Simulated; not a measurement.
# A hop: Li_i in MgB₂C₂

A Li interstitial in MgB₂C₂ (Pnnm), in a supercell of 60 atoms with charge +1. A path for a Li atom between two relaxed sites was found by the nudged elastic band method with five images, the highest of which climbs to the saddle (PBEsol). Points are images; the line only guides the eye.

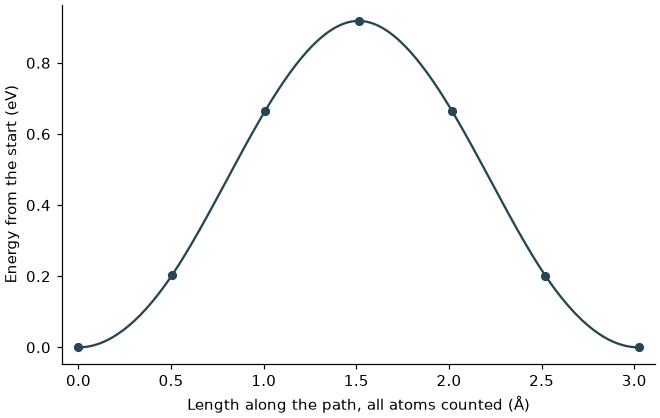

The barrier is 0.92 eV, the same both ways to within 0.01 eV. At the highest image the moving Li atom is 1.96 Å from its nearest neighbour, a B atom, against 2.11 Å from a C atom at the start. With an assumed attempt frequency of 10¹³ per second, that means about 190000 hops per second at 600 K. Charged cells stand in a uniform background. The host's structure is taken as given; whether MgB₂C₂ has it at room conditions isn't tested.

Unless a measurement is named, the values are calculated.

The run (nudged elastic band, PBEsol, LiMg12B24C24, 61 atoms, charge +1, k-mesh 1×1×1, cutoff 420 eV) took 1.7 min on 4 threads of Arm Neoverse V1, shared host.
